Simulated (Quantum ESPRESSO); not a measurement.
# Relaxation of cell and atoms, with input and output: PtS2 (part 1 of 3)

- system: PtS2 (P-3m1, 3 atoms in the cell)
- method: Kohn-Sham DFT of a periodic cell, PBEsol with rVV10, PseudoDojo 0.4.1 SR PBEsol standard, no spin polarisation (Quantum ESPRESSO 7.5)

The structure derives from an entry of the Crystallography Open Database.

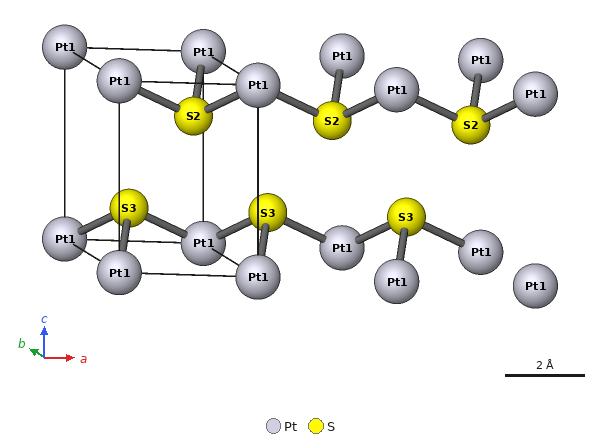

*The input geometry (ball-and-stick view of the cell of the calculation, repeated 3 × 1 × 1, seen slightly off an axis; atoms are numbered from 1 in the order of the input).*

**Input**
```
&CONTROL
  calculation = 'vc-relax'
  prefix = 'pwscf'
  outdir = './tmp'
  pseudo_dir = './pseudo'
  tprnfor = .true.
  tstress = .true.
  disk_io = 'low'
  nstep = 40
  forc_conv_thr = 0.0004
  etot_conv_thr = 1d-05
/
&SYSTEM
  ibrav = 0
  nat = 3
  ntyp = 2
  ecutwfc = 84
  nbnd = 22
  input_dft = 'sla+pw+psx+psc+vv10'
  occupations = 'smearing'
  smearing = 'fd'
  degauss = 0.00367493
/
&ELECTRONS
  conv_thr = 6d-10
  electron_maxstep = 120
  mixing_beta = 0.5
/
&IONS
  ion_dynamics = 'bfgs'
/
&CELL
  cell_dynamics = 'bfgs'
  press = 0
  press_conv_thr = 0.3
/
ATOMIC_SPECIES
Pt   195.0840 Pt.upf
S     32.0600 S.upf
CELL_PARAMETERS angstrom
   3.5432000000    0.0000000000    0.0000000000
  -1.7716000000    3.0685012107    0.0000000000
   0.0000000000    0.0000000000    5.0388000000
ATOMIC_POSITIONS angstrom
Pt     0.0000000000    0.0000000000    0.0000000000
S      1.7716000002    1.0228337368    3.8949924000
S     -0.0000000002    2.0456674739    1.1438076000
K_POINTS automatic
9 9 5 0 0 0
```

Run on 1 thread of Arm Neoverse V1, 24 GiB of memory available, shared host.

Run as:
```bash
OMP_NUM_THREADS=1 pw.x -in pw.in > pw.out
```

**Log**
```
This program is part of the open-source Quantum ESPRESSO suite
     for quantum simulation of materials; please cite
         "P. Giannozzi et al., J. Phys.:Condens. Matter 21 395502 (2009);
         "P. Giannozzi et al., J. Phys.:Condens. Matter 29 465901 (2017);
         "P. Giannozzi et al., J. Chem. Phys. 152 154105 (2020);
          URL
     in publications or presentations arising from this work. More details at

     IMPORTANT: XC functional enforced from input :
     Exchange-correlation= SLA+PW+PSX+PSC+VV10
                           (   1   4  10   8  26   0   0)
     Any further DFT definition will be discarded
     Please, verify this is what you really want

     Message from routine setup:
     using ibrav=0 with symmetry is DISCOURAGED, use correct ibrav instead

     G-vector sticks info
     --------------------
     sticks:   dense  smooth     PW     G-vecs:    dense   smooth      PW
     Sum        1039    1039    301                38389    38389    6041

     Using Slab Decomposition

     bravais-lattice index     =            0
     lattice parameter (alat)  =       6.6957  a.u.
     unit-cell volume          =     369.6968 (a.u.)^3
     number of atoms/cell      =            3
     number of atomic types    =            2
     number of electrons       =        30.00
     number of Kohn-Sham states=           22
     kinetic-energy cutoff     =      84.0000  Ry
     charge density cutoff     =     336.0000  Ry
     scf convergence threshold =      6.0E-10
     mixing beta               =       0.5000
     number of iterations used =            8  plain     mixing
     energy convergence thresh.=      1.0E-05
     force convergence thresh. =      4.0E-04
     press convergence thresh. =      3.0E-01
     Exchange-correlation= SLA+PW+PSX+PSC+VV10
                           (   1   4  10   8  26   0   0)
     nstep                     =           40

     celldm(1)=   6.695678  celldm(2)=   0.000000  celldm(3)=   0.000000
     celldm(4)=   0.000000  celldm(5)=   0.000000  celldm(6)=   0.000000

     crystal axes: (cart. coord. in units of alat)
               a(1) = (   1.000000   0.000000   0.000000 )
               a(2) = (  -0.500000   0.866025   0.000000 )
               a(3) = (   0.000000   0.000000   1.422104 )

     reciprocal axes: (cart. coord. in units 2 pi/alat)
               b(1) = (  1.000000  0.577350 -0.000000 )
               b(2) = (  0.000000  1.154701  0.000000 )
               b(3) = (  0.000000 -0.000000  0.703183 )

     PseudoPot. # 1 for Pt read from file:
     Pt.upf
     Pseudo is Norm-conserving + core correction, Zval = 18.0
     Generated using ONCVPSP code by D. R. Hamann
     Using radial grid of 1358 points,  8 beta functions with:
                l(1) =   0
                l(2) =   0
                l(3) =   1
                l(4) =   1
                l(5) =   2
                l(6) =   2
                l(7) =   3
                l(8) =   3

     PseudoPot. # 2 for S  read from file:
     S.upf
     Pseudo is Norm-conserving + core correction, Zval =  6.0
     Generated using ONCVPSP code by D. R. Hamann
     Using radial grid of 1146 points,  6 beta functions with:
                l(1) =   0
                l(2) =   0
                l(3) =   1
                l(4) =   1
                l(5) =   2
                l(6) =   2

     atomic species   valence    mass     pseudopotential
     Pt               18.00   195.08400     Pt( 1.00)
     S                 6.00    32.06000     S ( 1.00)

     12 Sym. Ops., with inversion, found

   Cartesian axes

     site n.     atom                  positions (alat units)
         1        Pt     tau(   1) = (   0.0000000   0.0000000   0.0000000  )
         2        S      tau(   2) = (   0.5000000   0.2886751   1.0992866  )
         3        S      tau(   3) = (  -0.0000000   0.5773503   0.3228177  )

     number of k points=    50  Fermi-Dirac smearing, width (Ry)=  0.0037
                       cart. coord. in units 2pi/alat
        k(    1) = (   0.0000000   0.0000000   0.0000000), wk =   0.0049383
        k(    2) = (   0.0000000   0.0000000   0.1406367), wk =   0.0098765
        k(    3) = (   0.0000000   0.0000000   0.2812733), wk =   0.0098765
        k(    4) = (   0.0000000   0.1283001   0.0000000), wk =   0.0296296
        k(    5) = (   0.0000000   0.1283001   0.1406367), wk =   0.0296296
        k(    6) = (   0.0000000   0.1283001   0.2812733), wk =   0.0296296
        k(    7) = (   0.0000000   0.2566001   0.0000000), wk =   0.0296296
        k(    8) = (   0.0000000   0.2566001   0.1406367), wk =   0.0296296
        k(    9) = (   0.0000000   0.2566001   0.2812733), wk =   0.0296296
        k(   10) = (   0.0000000   0.3849002   0.0000000), wk =   0.0296296
        k(   11) = (   0.0000000   0.3849002   0.1406367), wk =   0.0296296
        k(   12) = (   0.0000000   0.3849002   0.2812733), wk =   0.0296296
        k(   13) = (   0.0000000   0.5132002   0.0000000), wk =   0.0296296
        k(   14) = (   0.0000000   0.5132002   0.1406367), wk =   0.0296296
        k(   15) = (   0.0000000   0.5132002   0.2812733), wk =   0.0296296
        k(   16) = (   0.1111111   0.1924501   0.0000000), wk =   0.0296296
        k(   17) = (   0.1111111   0.1924501   0.1406367), wk =   0.0592593
        k(   18) = (   0.1111111   0.1924501   0.2812733), wk =   0.0592593
        k(   19) = (   0.1111111   0.3207501   0.0000000), wk =   0.0592593
        k(   20) = (   0.1111111   0.3207501   0.1406367), wk =   0.0592593
        k(   21) = (   0.1111111   0.3207501   0.2812733), wk =   0.0592593
        k(   22) = (   0.1111111   0.4490502   0.0000000), wk =   0.0592593
        k(   23) = (   0.1111111   0.4490502   0.1406367), wk =   0.0592593
        k(   24) = (   0.1111111   0.4490502   0.2812733), wk =   0.0592593
        k(   25) = (   0.1111111   0.5773503   0.0000000), wk =   0.0296296
        k(   26) = (   0.1111111   0.5773503   0.1406367), wk =   0.0592593
        k(   27) = (   0.1111111   0.5773503   0.2812733), wk =   0.0592593
        k(   28) = (   0.2222222   0.3849002   0.0000000), wk =   0.0296296
        k(   29) = (   0.2222222   0.3849002   0.1406367), wk =   0.0592593
        k(   30) = (   0.2222222   0.3849002   0.2812733), wk =   0.0592593
        k(   31) = (   0.2222222   0.5132002   0.0000000), wk =   0.0592593
        k(   32) = (   0.2222222   0.5132002   0.1406367), wk =   0.0592593
        k(   33) = (   0.2222222   0.5132002   0.2812733), wk =   0.0592593
        k(   34) = (   0.3333333   0.5773503   0.0000000), wk =   0.0098765
        k(   35) = (   0.3333333   0.5773503   0.1406367), wk =   0.0197531
        k(   36) = (   0.3333333   0.5773503   0.2812733), wk =   0.0197531
        k(   37) = (   0.0000000   0.1283001  -0.1406367), wk =   0.0296296
        k(   38) = (   0.0000000   0.1283001  -0.2812733), wk =   0.0296296
        k(   39) = (   0.0000000   0.2566001  -0.1406367), wk =   0.0296296
        k(   40) = (   0.0000000   0.2566001  -0.2812733), wk =   0.0296296
        k(   41) = (   0.0000000   0.3849002  -0.1406367), wk =   0.0296296
        k(   42) = (   0.0000000   0.3849002  -0.2812733), wk =   0.0296296
        k(   43) = (   0.0000000   0.5132002  -0.1406367), wk =   0.0296296
        k(   44) = (   0.0000000   0.5132002  -0.2812733), wk =   0.0296296
        k(   45) = (  -0.1111111   0.3207501  -0.1406367), wk =   0.0592593
        k(   46) = (  -0.1111111   0.3207501  -0.2812733), wk =   0.0592593
        k(   47) = (  -0.1111111   0.4490502  -0.1406367), wk =   0.0592593
        k(   48) = (  -0.1111111   0.4490502  -0.2812733), wk =   0.0592593
        k(   49) = (  -0.2222222   0.5132002  -0.1406367), wk =   0.0592593
        k(   50) = (  -0.2222222   0.5132002  -0.2812733), wk =   0.0592593

     Dense  grid:    38389 G-vectors     FFT dimensions: (  40,  40,  60)

     Initial potential from superposition of free atoms

     starting charge      29.9998, renormalised to      30.0000

Carrying out rVV10 run using the following parameters:
Nqs =      20    Nr_points =    1024   r_max =   100.000
b_value =  6.30000    beta =  0.00901
     q_mesh =  0.00010000  0.00030000  0.00058939  0.00100810
               0.00161396  0.00249058  0.00375900  0.00559430
               0.00824984  0.01209221  0.01765183  0.02569619
               0.03733578  0.05417739  0.07854596  0.11380545
               0.16482331  0.23864234  0.34545298  0.50000000

Gradients computed in Reciprocal space

     Starting wfcs are   18 randomized atomic wfcs +    4 random wfcs

     Self-consistent Calculation

     iteration #  1     ecut=    84.00 Ry     beta= 0.50
     Davidson diagonalization with overlap
     ethr =  1.00E-02,  avg # of iterations =  5.9

     total energy              =    -304.85739044 Ry
     estimated scf accuracy    <       0.50254654 Ry

     iteration #  2     ecut=    84.00 Ry     beta= 0.50
     Davidson diagonalization with overlap
     ethr =  1.68E-03,  avg # of iterations =  2.3

     total energy              =    -304.97815415 Ry
     estimated scf accuracy    <       0.68390612 Ry

     iteration #  3     ecut=    84.00 Ry     beta= 0.50
     Davidson diagonalization with overlap
     ethr =  1.68E-03,  avg # of iterations =  1.8

     total energy              =    -305.08632042 Ry
     estimated scf accuracy    <       0.00484023 Ry

     iteration #  4     ecut=    84.00 Ry     beta= 0.50
     Davidson diagonalization with overlap
     ethr =  1.61E-05,  avg # of iterations =  8.7

     total energy              =    -305.08727436 Ry
     estimated scf accuracy    <       0.00093587 Ry

     iteration #  5     ecut=    84.00 Ry     beta= 0.50
     Davidson diagonalization with overlap
     ethr =  3.12E-06,  avg # of iterations =  2.7

     total energy              =    -305.08738516 Ry
     estimated scf accuracy    <       0.00000856 Ry

     iteration #  6     ecut=    84.00 Ry     beta= 0.50
     Davidson diagonalization with overlap
     ethr =  2.85E-08,  avg # of iterations =  3.4

     total energy              =    -305.08739030 Ry
     estimated scf accuracy    <       0.00000145 Ry

     iteration #  7     ecut=    84.00 Ry     beta= 0.50
     Davidson diagonalization with overlap
     ethr =  4.82E-09,  avg # of iterations =  2.0

     total energy              =    -305.08739056 Ry
     estimated scf accuracy    <       0.00000002 Ry

     iteration #  8     ecut=    84.00 Ry     beta= 0.50
     Davidson diagonalization with overlap
     ethr =  8.15E-11,  avg # of iterations =  3.9

     total energy              =    -305.08739057 Ry
     estimated scf accuracy    <       0.00000002 Ry

     iteration #  9     ecut=    84.00 Ry     beta= 0.50
     Davidson diagonalization with overlap
     ethr =  7.01E-11,  avg # of iterations =  2.0

     End of self-consistent calculation

          k = 0.0000 0.0000 0.0000 (  4755 PWs)   bands (ev):

   -88.7736 -42.9338 -42.9338 -42.7610  -4.7044  -1.3814   3.8156   3.8156
     3.9133   6.8971   6.8971   9.1063   9.7731   9.7731  10.7785  13.3571
    13.3571  15.4466  16.3500  18.6032  18.6032  22.6460

          k = 0.0000 0.0000 0.1406 (  4786 PWs)   bands (ev):

   -88.7736 -42.9338 -42.9338 -42.7611  -4.6172  -1.6334   3.8225   3.8225
     4.3278   6.8885   6.8885   8.9416   9.7058   9.7058  10.4417  13.5185
    13.5185  15.5572  16.9996  18.5186  18.5186  21.6606

          k = 0.0000 0.0000 0.2813 (  4810 PWs)   bands (ev):

   -88.7736 -42.9338 -42.9338 -42.7611  -4.4517  -2.0322   3.8336   3.8336
     5.0907   6.8752   6.8752   8.4421   9.6020   9.6020  10.0623  13.7953
    13.7953  16.0264  17.8950  18.3343  18.3343  20.2416

          k = 0.0000 0.1283 0.0000 (  4777 PWs)   bands (ev):

   -88.7736 -42.9366 -42.9345 -42.7607  -4.5355  -1.4902   3.9288   3.9476
     4.0847   6.6499   6.7722   8.6228   9.7396   9.7784  10.8830  12.6705
    13.2292  16.2369  16.9867  18.2951  19.1352  21.5459

          k = 0.0000 0.1283 0.1406 (  4797 PWs)   bands (ev):

   -88.7736 -42.9366 -42.9345 -42.7607  -4.4499  -1.7064   3.8151   3.9242
     4.5751   6.6114   6.7739   8.5874   9.4408   9.8354  10.8304  12.9363
    13.0780  16.1996  17.1803  18.5084  19.3489  20.7012

          k = 0.0000 0.1283 0.2813 (  4819 PWs)   bands (ev):

   -88.7736 -42.9366 -42.9345 -42.7607  -4.2845  -2.0678   3.7999   3.9371
     5.2219   6.5973   6.7485   8.6002   8.8997   9.7468  10.6627  13.0597
    13.3105  16.5578  17.4667  18.8450  19.1389  19.6718

          k = 0.0000 0.2566 0.0000 (  4797 PWs)   bands (ev):

   -88.7734 -42.9436 -42.9363 -42.7598  -4.0613  -1.7508   4.2181   4.2195
     4.6085   5.8790   6.5723   7.9479   9.5080   9.5308  10.4633  12.3354
    13.1927  16.3464  18.1346  19.0145  19.9406  20.0500

          k = 0.0000 0.2566 0.1406 (  4806 PWs)   bands (ev):

   -88.7734 -42.9436 -42.9363 -42.7598  -3.9873  -1.8755   3.8816   4.1971
     5.1160   5.7671   6.5958   7.9424   9.5909   9.6764  10.9426  11.8818
    12.8369  16.0269  17.8158  19.2302  20.1008  20.6605

          k = 0.0000 0.2566 0.2813 (  4808 PWs)   bands (ev):

   -88.7734 -42.9436 -42.9363 -42.7598  -3.8250  -2.1503   3.7888   4.2041
     5.3315   5.9771   6.5630   8.0010   9.6155   9.7132  10.5175  11.9468
    12.8196  16.1583  17.8953  18.7903  20.3986  20.6048

          k = 0.0000 0.3849 0.0000 (  4823 PWs)   bands (ev):

   -88.7733 -42.9517 -42.9383 -42.7588  -3.3965  -2.0404   4.0588   4.5242
     5.3039   5.4216   6.6222   7.6462   8.8467   8.8739   9.5313  12.5141
    13.4549  16.0379  18.1629  19.1778  19.5125  20.1448

          k = 0.0000 0.3849 0.1406 (  4813 PWs)   bands (ev):

   -88.7733 -42.9517 -42.9383 -42.7588  -3.3636  -2.0492   3.7786   4.4803
     4.9327   5.9096   6.6820   7.6875   8.9585   8.9994  10.2743  11.8370
    13.0699  15.8556  17.2818  19.9337  20.0627  20.8136

          k = 0.0000 0.3849 0.2813 (  4801 PWs)   bands (ev):

   -88.7733 -42.9517 -42.9383 -42.7588  -3.2270  -2.2124   3.6605   4.4637
     4.7737   6.2461   6.6728   7.7982   8.9153   9.0831  10.3276  11.9402
    12.8139  15.8620  17.0221  19.3291  20.9370  21.4308

          k = 0.0000 0.5132 0.0000 (  4801 PWs)   bands (ev):

   -88.7732 -42.9569 -42.9396 -42.7581  -2.7838  -2.2957   3.3677   4.6679
     5.5447   6.2914   7.1219   7.5756   7.9577   8.0950   8.7038  12.6028
    13.7127  16.2056  17.3003  18.9920  19.0001  21.4152

          k = 0.0000 0.5132 0.1406 (  4821 PWs)   bands (ev):

   -88.7732 -42.9569 -42.9396 -42.7581  -2.8345  -2.1976   3.2288   4.6224
     5.2357   6.4437   7.2089   7.6808   7.9846   8.0017   9.2940  12.5727
    13.3753  15.9247  16.7042  19.5951  19.9482  21.0180

          k = 0.0000 0.5132 0.2813 (  4802 PWs)   bands (ev):

   -88.7732 -42.9569 -42.9396 -42.7582  -2.8077  -2.1863   3.1050   4.5760
     5.1409   6.2957   7.2444   7.7193   8.0609   8.1285   9.7234  12.8917
    12.9878  15.9297  16.2718  18.9810  20.7655  21.0702

          k = 0.1111 0.1925 0.0000 (  4803 PWs)   bands (ev):

   -88.7735 -42.9413 -42.9360 -42.7601  -4.2133  -1.6730   4.1082   4.1952
     4.4069   6.3340   6.3927   8.0887   9.5688   9.5955  10.8579  12.5433
    12.7498  17.1140  17.4241  18.3119  20.1791  20.3550

          k = 0.1111 0.1925 0.1406 (  4792 PWs)   bands (ev):

   -88.7735 -42.9413 -42.9360 -42.7601  -4.1288  -1.8437   3.9260   4.1259
     4.8969   6.2839   6.4080   8.1097   9.4930   9.6816  10.6993  12.3566
    12.9233  17.0336  17.4965  18.5490  19.8688  20.1469
```

Run time: the Quantum ESPRESSO run behind this (3 atoms in its input) took 17 min of wall time on one thread of Arm Neoverse V1. The machine was shared with other jobs, which can slow a run.
